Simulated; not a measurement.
# Carriers in TiO2

How do electrons and holes move in TiO2? Find the band edges, their curvature and the transport coefficients against doping.

Program: an electronic-structure code. Level of theory: DFT PBEsol, scalar-relativistic, plane waves, PAW; PAW set soft_1. Results are calculated unless marked as measured.

### 1. The structure

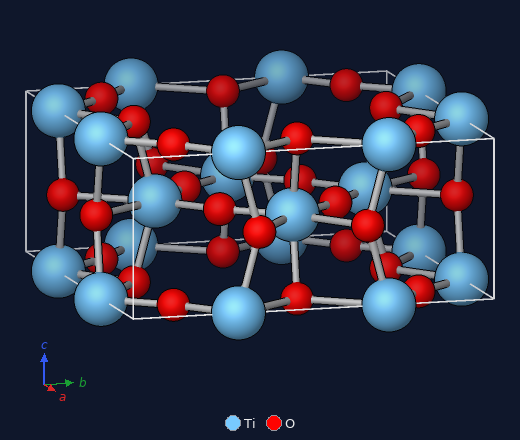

Start, viewed slightly off an axis; titanium blue, oxygen red. This picture shows the conventional cell, with its axes. Some periodic images of atoms are drawn too.

### 2. A first look on a coarse mesh

A coarse mesh with broad smearing shows cheaply whether there is a gap and how far the cell is from rest. The later settings follow from it.

input.yaml

```yaml
crystal:
  lattice:
    - [-4.3507577183, 4.3507577183, 1.8875555959]
    - [4.3507577183, -4.3507577183, 1.8875555959]
    - [4.3507577183, 4.3507577183, -1.8875555959]
  atoms:
    - { symbol: Ti, position: [0.2922817, 0.00285525, 0.29513695] }
    - { symbol: Ti, position: [0.00285525, 0.7077183, 0.71057354] }
    - { symbol: Ti, position: [0.99714475, 0.2922817, 0.28942646] }
    - { symbol: Ti, position: [0.7077183, 0.99714475, 0.70486305] }
    - { symbol: O, position: [0.49886382, 0.15078472, 0.64964854] }
    - { symbol: O, position: [0.16166201, 0.8403974, 0.00205942] }
    - { symbol: O, position: [0.15078471, 0.50113618, 0.65192089] }
    - { symbol: O, position: [0.15960259, 0.16166201, 0.32126461] }
    - { symbol: O, position: [0.8403974, 0.83833799, 0.67873539] }
    - { symbol: O, position: [0.84921528, 0.49886382, 0.34807911] }
    - { symbol: O, position: [0.83833799, 0.15960259, 0.99794058] }
    - { symbol: O, position: [0.50113618, 0.84921529, 0.35035146] }
kpoints:
  mp_grid: { grid: [6, 6, 6] }
hamiltonian:
  xc: pbesol
  pseudopotentials: { kind: paw, paw: { folder: soft_1 }, xc_functional: pbe }
scf:
  occupations: { method: gaussian, width: 0.1 }
output:
  forces: true
  stress: true
  eigenvalues: true
basis:
  ecutwfc: 600.0
```

On the command line:

```sh
$ dft run input.yaml --threads 4 --pin off --max-ram 10240MiB --backend cpu --events-out ev --progress --plain --runs-dir out
```

Numbers of over 12 decimals in the logs are rounded to 6 here.

The log of the run:

```text
Engine: dft, aarch64-unknown-linux-gnu
Pseudopotentials: kind: paw
Pseudopotential: Ti, paw, valence charge 12, recommended cutoff 420 eV (normal), soft_1/Ti.paw
Pseudopotential: O, paw, valence charge 6, recommended cutoff 420 eV (normal), soft_1/O.paw
Functional definition: PBEsol
  exchange = pbesol_x
  correlation = pbesol_c
Crystal: 12 atoms, lattice volume = 142.919 Å³
Basis set: ecut = 600 eV, 4783 PW (Γ), exchange–correlation on 108×108×108 points (8 copies of the dense FFT grid, shifted against one another)
Bands: 60, of which v1, the nominal top of the filled ones, is band 48 counted from 1 (47 counted from 0)
Symmetry: 8 space group operations
Space group: I4/m (ITA 87), of the structure as read, at distance tolerance 5.2e-5 Å
k-points: 36 of 216
Non-local potential: Ti, projectors of the file, l = 0: 3, l = 1: 2, l = 2: 3, l = 3: 1
Non-local potential: O, projectors of the file, l = 0: 2, l = 1: 2, l = 2: 1
PAW form: soft (Blöchl's): semilocal exchange-correlation on the pseudo side does not see the compensation charge
PAW frozen core: Ti, regenerated for the run's functional, and the local potential with it (the file was generated under x = pbe(κ = 0.804, μ = 0.219515), c = pbe(β = 0.066725))
PAW frozen core: O, regenerated for the run's functional, and the local potential with it (the file was generated under x = pbe(κ = 0.804, μ = 0.219515), c = pbe(β = 0.066725))
PAW one-centre angular grid: Ti, 590 points (default); XC on 64 Gauss nodes
PAW one-centre angular grid: O, 110 points (default); XC on 64 Gauss nodes
Initial density: superposition of atomic densities (chi_scale 0.1, normalization cell, long waves kept (reshape's long-wave potential 0.09 eV rms))
Initial wavefunctions: pseudopotential atomic-orbital guess
Functional: x = pbesol(κ = 0.804, μ = 0.123457), c = pbesol(β = 0.046)
SCF iter   1: F=—  HF=-14399.716186 eV  |F-HF|=—  |Δ(HF+E_count)|=         —  Δρ=5.07e-2  dr2=4.35e0  ethr=3.10e-3  ⟨swp⟩=5.4  Hψ=7500  notcnv=0
preconditioner: auto → Resta (q_TF=auto, 2.553 Å⁻¹)  ε∞=7.5  [insulator: Δε(μ)=1.209 eV  Ē_g=9.743 eV  σ=0.100 eV  W_gap=1.00  n_scr=44 (ndim 8)  ℏωp=24.8 eV  f_vac=0.050  D(μ)=0.00/eV (n_scr^D=0)  ε∞_Penn≈7.5]
SCF iter   2: F=—  HF=-14399.270790 eV  |F-HF|=—  |Δ(HF+E_count)|=   4.45e-1  Δρ=3.01e-2  dr2=1.49e0  ethr=3.10e-3  ⟨swp⟩=2.9  Hψ=3777  notcnv=0  defer=188
SCF iter   3: F=—  HF=-14399.116001 eV  |F-HF|=—  |Δ(HF+E_count)|=   1.55e-1  Δρ=1.98e-2  dr2=7.16e-1  ethr=1.55e-3  ⟨swp⟩=2.0  Hψ=3215  notcnv=0  defer=49
automatic band count: iteration 3 solves 56 bands in place of 60: the levels show a gap, and the empty bands left out lie too high to hold charge; the band table lists the bands solved (type scf.n_extra_bands for more)
SCF iter   4: F=—  HF=-14399.005936 eV  |F-HF|=—  |Δ(HF+E_count)|=   1.10e-1  Δρ=4.90e-3  dr2=5.84e-2  ethr=7.46e-4  ⟨swp⟩=2.1  Hψ=3378  notcnv=0  defer=89
SCF iter   5: F=—  HF=-14399.022111 eV  |F-HF|=—  |Δ(HF+E_count)|=   1.62e-2  Δρ=5.22e-3  dr2=4.78e-2  ethr=6.08e-5  ⟨swp⟩=2.0  Hψ=3146  notcnv=0  defer=95
SCF iter   6: F=—  HF=-14399.022194 eV  |F-HF|=—  |Δ(HF+E_count)|=   8.24e-5  Δρ=1.95e-3  dr2=6.84e-3  ethr=4.98e-5  ⟨swp⟩=2.0  Hψ=2978  notcnv=0  defer=59
automatic band count: iteration 6 solves 55 bands in place of 56: the levels show a gap, and the empty bands left out lie too high to hold charge; the band table lists the bands solved (type scf.n_extra_bands for more)
SCF iter   7: F=—  HF=-14399.027739 eV  |F-HF|=—  |Δ(HF+E_count)|=   5.55e-3  Δρ=6.02e-4  dr2=7.93e-4  ethr=7.12e-6  ⟨swp⟩=2.0  Hψ=2760  notcnv=0  defer=59
SCF iter   8: F=—  HF=-14399.029796 eV  |F-HF|=—  |Δ(HF+E_count)|=   2.06e-3  Δρ=1.24e-4  dr2=4.69e-5  ethr=8.26e-7  ⟨swp⟩=2.0  Hψ=2907  notcnv=0  defer=59
SCF iter   9: F=—  HF=-14399.029636 eV  |F-HF|=—  |Δ(HF+E_count)|=   1.60e-4  Δρ=3.07e-5  dr2=1.69e-6  ethr=4.88e-8  ⟨swp⟩=3.0  Hψ=3357  notcnv=0  defer=59
SCF iter  10: F=—  HF=-14399.029639 eV  |F-HF|=—  |Δ(HF+E_count)|=   3.40e-6  Δρ=8.99e-6  dr2=1.35e-7  ethr=1.76e-9  ⟨swp⟩=2.7  Hψ=3570  notcnv=0  defer=59
SCF iter  11: F=-14399.029639 eV  HF=-14399.029639 eV  |F-HF|=1.63e-8  |Δ(HF+E_count)|=   2.23e-7  Δρ=4.31e-6  dr2=2.39e-8  ethr=1.04e-10  ⟨swp⟩=9.4  Hψ=7831  notcnv=0
SCF 1 converged in 11 iterations: F = -14399.029639 eV  dr2 = 2.39e-8
  greatest PAW one-centre occupation: 0.998 electrons in one spin orbital (limit 2), on the Ti atom at site 3 (counted from 0), in its partial waves of l = 0
SCF converged after 11 iterations
Free energy (F): -14399.029639 eV
Harris-Foulkes:  -14399.029639 eV  (|F-HF|=1.63e-8)
Internal energy: -14399.029639 eV  (E = F + TS)
E sigma→0 (E₀):  -14399.029639 eV
Fermi energy:    7.426428 eV
--- Per-component energies (eV) ---
  E_band       = -978.632037
  E_kinetic    = 2456.727601
  E_local      = -8187.535080  (includes V_loc(G=0)·N_el)
  E_nonlocal   = 656.905386
  E_hartree    = 3214.046071
  E_xc         = -1026.928447
  E_vxc        = -1306.072332  (∫ρ·V_xc dr)
  E_paw        = -5315.784057  (= ΣΔE_a)
  E_vpaw       = -1026.752873  (= ΣTr[D̂ρ^β])
  E_aug_tail   = 0.001463  (compensation charges beyond the density's cutoff)
  E_ewald      = -6197.302418
  E_core_change = 0.839841  (= ΣΔE_core)
  E_smearing   = -0.000000  (= −TS)
  E_closure    = 0.000000  (closes the sum)
  Σ components = -14399.029639   (vs F -14399.029639, Δ=0.00e0)
--- Forces (eV/Å), atoms counted from 1 ---
  atom   1  Ti     0.02437966    -0.14170533     0.00000000
  atom   2  Ti     0.14170533     0.02437966     0.00000000
  atom   3  Ti    -0.14170533    -0.02437966     0.00000000
  atom   4  Ti    -0.02437966     0.14170533     0.00000000
  atom   5  O      0.00589393     0.00769544     0.00000000
  atom   6  O     -0.00804939    -0.05641644     0.00000000
  atom   7  O     -0.00769544     0.00589393     0.00000000
  atom   8  O     -0.05641644     0.00804939     0.00000000
  atom   9  O      0.05641644    -0.00804939     0.00000000
  atom  10  O      0.00769544    -0.00589393     0.00000000
  atom  11  O      0.00804939     0.05641644    -0.00000000
  atom  12  O     -0.00589393    -0.00769544     0.00000000
  max |Σ_I F_I| component: 6.07e-18 eV/Å
--- Stress (GPa, compression-positive) ---
       -2.690906      -0.000000       0.000000
        0.000000      -2.690906       0.000000
        0.000000       0.000000      -2.132650
  P = ⅓ Tr σ = -2.5048 GPa (-25.048 kbar)
--- Band table (eV; the first three rows and the last of 36) ---
  k-point 0: bands = [... 44 lower, 5.6921, 5.6921, 5.6998, 5.9349, 8.2166, 9.6560, 9.6560, 9.7136, ... 3 higher]
  k-point 1: bands = [... 44 lower, 5.5620, 5.6630, 5.7164, 5.9934, 8.3278, 9.5734, 9.5934, 9.7084, ... 3 higher]
  k-point 2: bands = [... 44 lower, 5.4651, 5.6534, 5.7177, 5.9926, 8.6171, 9.3911, 9.4196, 9.8364, ... 3 higher]
  k-point 35: bands = [... 44 lower, 5.3994, 5.4743, 5.4743, 6.6362, 9.4850, 9.4850, 9.5363, 9.7291, ... 3 higher]
```

Elapsed: 11 s, on 4 threads of Arm Neoverse V1, shared host; peak memory 0.91 GiB.

The column dr2 measures how far the density is from self-consistency, as an energy; F and HF (Harris–Foulkes) agree once it is small.

This step gave:

| Property | Result |
| --- | --- |
| free energy | -14399.0296 eV |
| pressure | -2.505 GPa |
| energy per atom | -1199.9191 eV |
| volume per atom | 11.91 Å³/atom |
| VBM k | -0.5, -0.5, -0.5 |
| CBM k | 0, 0, 0 |
| gap on the ground-state mesh | 1.580 eV |
| direct gap on the ground-state mesh | 2.282 eV |

Force by atom:

| atom | x (eV/Å) | y (eV/Å) | z (eV/Å) | size |
| --- | --- | --- | --- | --- |
| Ti1 | 0.024 | -0.142 | 0.000 | 0.144 |
| Ti2 | 0.142 | 0.024 | 0.000 | 0.144 |
| Ti3 | -0.142 | -0.024 | 0.000 | 0.144 |
| Ti4 | -0.024 | 0.142 | 0.000 | 0.144 |
| O5 | 0.006 | 0.008 | 0.000 | 0.010 |
| O6 | -0.008 | -0.056 | 0.000 | 0.057 |
| O7 | -0.008 | 0.006 | 0.000 | 0.010 |
| O8 | -0.056 | 0.008 | 0.000 | 0.057 |
| O9 | 0.056 | -0.008 | 0.000 | 0.057 |
| O10 | 0.008 | -0.006 | 0.000 | 0.010 |
| O11 | 0.008 | 0.056 | 0.000 | 0.057 |
| O12 | -0.006 | -0.008 | 0.000 | 0.010 |

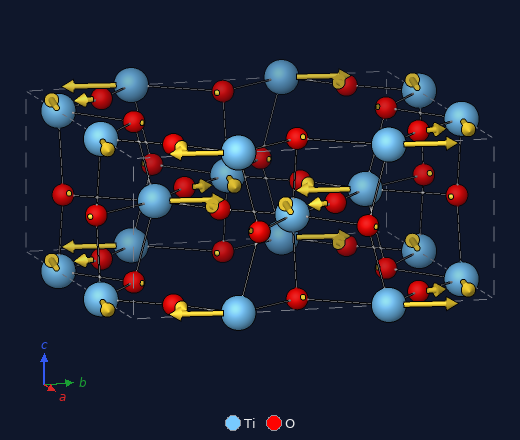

Force as arrows, the longest 0.144 eV/Å. Some periodic images of atoms are drawn too.

The cell starts stretched (-2.5 GPa), and the mesh shows a gap of 1.58 eV.

### 3. Relaxation

Band edges move by tens of meV for each per cent of volume, so cell and ions are relaxed before anything is read from the bands.

input.yaml: that of step 2 with these lines changed.

```diff
@@ -19,3 +19,3 @@
 kpoints:
-  mp_grid: { grid: [6, 6, 6] }
+  mp_grid: { grid: [8, 8, 8] }
 hamiltonian:
@@ -24,3 +24,3 @@
 scf:
-  occupations: { method: gaussian, width: 0.1 }
+  occupations: { method: gaussian, width: 0.02 }
 output:
@@ -31 +31,6 @@
   ecutwfc: 600.0
+relax:
+  adjacent_minimum: "off"
+  f_tol: 0.005
+  max_steps: 80
+  cell: { stress_tol: 0.05 }
```

The log of the run:

```text
[...]
Crystal: 12 atoms, lattice volume = 142.919 Å³
Basis set: ecut = 600 eV, 4783 PW (Γ), exchange–correlation on 108×108×108 points (8 copies of the dense FFT grid, shifted against one another)
Bands: 60, of which v1, the nominal top of the filled ones, is band 48 counted from 1 (47 counted from 0)
Symmetry: 8 space group operations
[...]
k-points: 78 of 512
[...]
SCF iter   1: F=—  HF=-14399.723695 eV  |F-HF|=—  |Δ(HF+E_count)|=         —  Δρ=5.07e-2  dr2=4.35e0  ethr=3.10e-3  ⟨swp⟩=5.8  Hψ=16031  notcnv=0  defer=8
[...]
SCF iter  11: F=-14399.029525 eV  HF=-14399.029525 eV  |F-HF|=1.50e-8  |Δ(HF+E_count)|=   1.92e-7  Δρ=3.55e-6  dr2=1.71e-8  ethr=1.04e-10  ⟨swp⟩=10.9  Hψ=19220  notcnv=0
SCF 1 converged in 11 iterations: F = -14399.029525 eV  dr2 = 1.71e-8
[...]
relax step   1: F+E_penalty+E_count = -14399.02952487 eV  Δ(F+E_penalty+E_count) = +0.000e0 eV  max|allowed force component| = 1.414e-1 eV/Å  Δτ_max = 0.0000 Å  P = -2.505 GPa  Ω = 142.919 Å³  (11 SCF iters, dr2 threshold 1.00e-7 eV, accepted)
Crystal: 12 atoms, lattice volume = 141.655 Å³
Basis set: ecut = 600 eV, 4743 PW (Γ), exchange–correlation on 108×108×108 points (8 copies of the dense FFT grid, shifted against one another)
[...]
iter 1 solved again at ethr=3.30e-6 eV; its pass at ethr=3.10e-3 eV (dr2=3.17e-3 eV) is discarded
[...]
SCF iter   7: F=-14399.042476 eV  HF=-14399.042475 eV  |F-HF|=8.61e-7  |Δ(HF+E_count)|=   6.37e-6  Δρ=1.05e-5  dr2=2.66e-7  ethr=1.25e-9  ⟨swp⟩=7.6  Hψ=19802  notcnv=0
the search or the solves at the SCF's close seem to have found levels that the self-consistency loop had missed (the run counts 2). By its estimate they hold under 1e-12 electrons; where the run keeps them, the occupations were computed again with them
SCF 2 converged in 7 iterations: F = -14399.042476 eV  dr2 = 2.66e-7
relax step   2: F+E_penalty+E_count = -14399.04247588 eV  Δ(F+E_penalty+E_count) = -1.295e-2 eV  max|allowed force component| = 6.419e-2 eV/Å  Δτ_max = 0.0014 Å  P = -0.719 GPa  Ω = 141.655 Å³  energy of the carried Pulay correction = +1.405e-4 eV  (7 SCF iters, dr2 threshold 1.20e-6 eV, accepted)
Crystal: 12 atoms, lattice volume = 141.181 Å³
[...]
SCF iter   6: F=-14399.043812 eV  HF=-14399.043811 eV  |F-HF|=8.23e-7  |Δ(HF+E_count)|=   1.10e-6  Δρ=1.73e-5  dr2=6.00e-7  ethr=1.25e-9  ⟨swp⟩=7.3  Hψ=19420  notcnv=0
SCF 3 converged in 6 iterations: F = -14399.043812 eV  dr2 = 6.00e-7
relax step   3: F+E_penalty+E_count = -14399.04381173 eV  Δ(F+E_penalty+E_count) = -1.336e-3 eV  max|allowed force component| = 1.229e-2 eV/Å  Δτ_max = 0.0013 Å  P = +0.015 GPa  Ω = 141.181 Å³  energy of the carried Pulay correction = +1.935e-4 eV  (6 SCF iters, dr2 threshold 1.20e-6 eV, accepted)
[...]
relax step   4: F+E_penalty+E_count = -14399.04383753 eV  Δ(F+E_penalty+E_count) = -2.580e-5 eV  max|allowed force component| = 8.014e-3 eV/Å  Δτ_max = 0.0005 Å  P = +0.009 GPa  Ω = 141.190 Å³  energy of the carried Pulay correction = +1.924e-4 eV  (6 SCF iters, dr2 threshold 9.43e-9 eV, accepted)
[...]
relax step   5: F+E_penalty+E_count = -14399.04385497 eV  Δ(F+E_penalty+E_count) = -1.744e-5 eV  max|allowed force component| = 1.323e-3 eV/Å  Δτ_max = 0.0009 Å  P = +0.002 GPa  Ω = 141.204 Å³  energy of the carried Pulay correction = +1.909e-4 eV  (6 SCF iters, dr2 threshold 4.01e-9 eV, accepted)
[...]
SCF iter   5: F=-14399.043665 eV  HF=-14399.043665 eV  |F-HF|=1.27e-11  |Δ(HF+E_count)|=  4.00e-11  Δρ=1.76e-7  dr2=8.47e-11  ethr=1.00e-12  ⟨swp⟩=4.6  Hψ=15397  notcnv=0
SCF 6 converged in 5 iterations: F = -14399.043665 eV  dr2 = 8.47e-11
[...]
relax step   6: F+E_penalty+E_count = -14399.04366512 eV  Δ(F+E_penalty+E_count) = +1.898e-4 eV  max|allowed force component| = 1.318e-3 eV/Å  Δτ_max = 0.0000 Å  P = +0.001 GPa  Ω = 141.204 Å³  stress off target by 1.75e-3 GPa  SCF on the basis re-selected at this cell (its energy is not comparable with the rows above)  (5 SCF iters)
basis re-selected at this cell: Δ(F+E_penalty+E_count) = +1.898e-4 eV, ΔP = -0.000 GPa vs the last step (what re-selecting the basis moved, of the pressure what is left beyond the Pulay correction that the steps carried, after the strain that the cell walked since its last selection, with what the two solves' SCF thresholds leave and, on support functions, any second-order correction that the steps lacked; it is no m [...]
SCF converged after 5 iterations
Free energy (F): -14399.043665 eV
[...]
Internal energy: -14399.043665 eV  (E = F + TS)
E sigma→0 (E₀):  -14399.043665 eV
Fermi energy:    7.583854 eV
[...]
--- Forces (eV/Å), atoms counted from 1 ---
  atom   1  Ti     0.00131771     0.00046679    -0.00000000
  atom   2  Ti    -0.00046679     0.00131771     0.00000000
  atom   3  Ti     0.00046679    -0.00131771     0.00000000
  atom   4  Ti    -0.00131771    -0.00046679    -0.00000000
  atom   5  O     -0.00012086    -0.00093014     0.00000000
  atom   6  O     -0.00081711    -0.00019509     0.00000000
  atom   7  O      0.00093014    -0.00012086    -0.00000000
  atom   8  O     -0.00019509     0.00081711     0.00000000
  atom   9  O      0.00019509    -0.00081711     0.00000000
  atom  10  O     -0.00093014     0.00012086    -0.00000000
  atom  11  O      0.00081711     0.00019509     0.00000000
  atom  12  O      0.00012086     0.00093014     0.00000000
  max |Σ_I F_I| component: 1.02e-17 eV/Å
--- Stress (GPa, compression-positive) ---
        0.001754       0.000000       0.000000
       -0.000000       0.001754      -0.000000
        0.000000       0.000000       0.000232
  P = ⅓ Tr σ = 0.0012 GPa (0.012 kbar)
--- Band table (eV; the first three rows and the last of 78) ---
  k-point 0: bands = [... 44 lower, 5.8421, 5.8421, 5.8495, 6.0712, 8.3855, 9.8544, 9.8544, 9.9186, ... 8 higher]
  k-point 1: bands = [... 44 lower, 5.7548, 5.8207, 5.8624, 6.1164, 8.4503, 9.8192, 9.8232, 9.8850, ... 8 higher]
  k-point 2: bands = [... 44 lower, 5.6344, 5.7993, 5.8682, 6.1419, 8.6303, 9.6866, 9.7065, 9.9686, ... 8 higher]
  k-point 77: bands = [... 44 lower, 5.5640, 5.6185, 5.6185, 6.7822, 9.6817, 9.6817, 9.7367, 9.9329, ... 8 higher]
--- Relaxed structure (5 steps of the walk, 5 accepted, 1 SCFs on fresh bases) ---
  F+E_penalty+E_count = -14399.04366512 eV   max|allowed force component| = 1.318e-3 eV/Å   (the final SCF, on the basis selected at the relaxed cell)
  cell:  # Å, volume = 141.2043 Å³
    - [-4.331813, 4.331813, 1.881259]
    - [4.331813, -4.331813, 1.881259]
    - [4.331813, 4.331813, -1.881259]
  atoms:
    - { symbol: Ti, position: [0.292198, 0.0027694, 0.294967] }
    - { symbol: Ti, position: [0.0027694, 0.707802, 0.710572] }
    - { symbol: Ti, position: [0.997231, 0.292198, 0.289428] }
    - { symbol: Ti, position: [0.707802, 0.997231, 0.705033] }
    - { symbol: O, position: [0.499031, 0.151040, 0.650071] }
    - { symbol: O, position: [0.161484, 0.840176, 0.00166004] }
    - { symbol: O, position: [0.151040, 0.500969, 0.652010] }
    - { symbol: O, position: [0.159824, 0.161484, 0.321308] }
    - { symbol: O, position: [0.840176, 0.838516, 0.678692] }
    - { symbol: O, position: [0.848960, 0.499031, 0.347990] }
    - { symbol: O, position: [0.838516, 0.159824, 0.998340] }
    - { symbol: O, position: [0.500969, 0.848960, 0.349929] }
```

Wall time 2.1 min (4 threads); peak memory 1.2 GiB; 8.2 min of CPU time.

Relaxation path:

| step | energy less that of the first step (eV) | largest force component (eV/Å) | pressure (GPa) | volume (Å³) |
| --- | --- | --- | --- | --- |
| 1 | 0.0000 | 0.1414 | -2.50 | 142.92 |
| 2 | -0.0130 | 0.0642 | -0.72 | 141.65 |
| 3 | -0.0143 | 0.0123 | 0.02 | 141.18 |
| 4 | -0.0143 | 0.0080 | 0.01 | 141.19 |
| 5 | -0.0143 | 0.0013 | 0.00 | 141.20 |
| 6* | -0.0141 | 0.0013 | 0.00 | 141.20 |

Relaxation steps marked * repeat the geometry before them on a plane-wave basis chosen anew for their cell, so energy and pressure can jump there.

The run keeps the 8 symmetry operations that it works with, so distortions that break them were not tested.

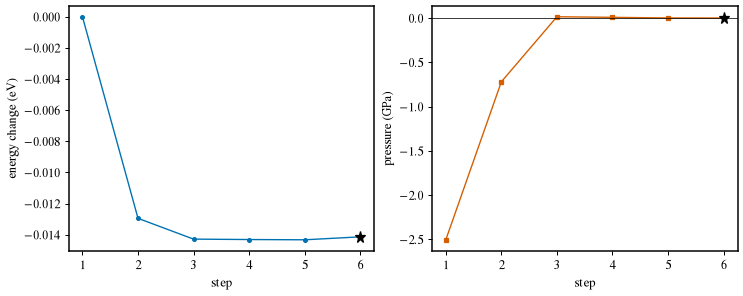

Energy and pressure along the relaxation. Stars mark steps on a basis chosen anew.

| conventional cell, symmetrised | before | after | change |
| --- | --- | --- | --- |
| a (Å) | 8.702 | 8.664 | -0.4 % |
| b (Å) | 8.702 | 8.664 | -0.4 % |
| c (Å) | 3.775 | 3.763 | -0.3 % |
| volume (Å³/atom) | 11.91 | 11.77 | -1.2 % |

Numbers from this step:

```yaml
free_energy: -14399.0437 eV
pressure: 0.001247 GPa
energy_per_atom: -1199.9203 eV
volume_per_atom: 11.77 Å³/atom
gap_on_the_ground_state_mesh: 1.603 eV
direct_gap_on_the_ground_state_mesh: 2.314 eV
```

The relaxation ends with a largest force component of 0.0013 eV/Å and a pressure of 0.00 GPa.

(Part 1 of 3 ends here.)

[Launcher and loader lines and one remark on files are left out of these logs.]

[Logs are printed without paths, hosts, clocks, repeated set-up lines and the standing remarks that a program may print on its own settings, such as how far it seeks lower states.]

[Hosts, paths, dates, database ids (printed as entryN), source tags and the programs' standing remarks are cut or masked in the printed files.]
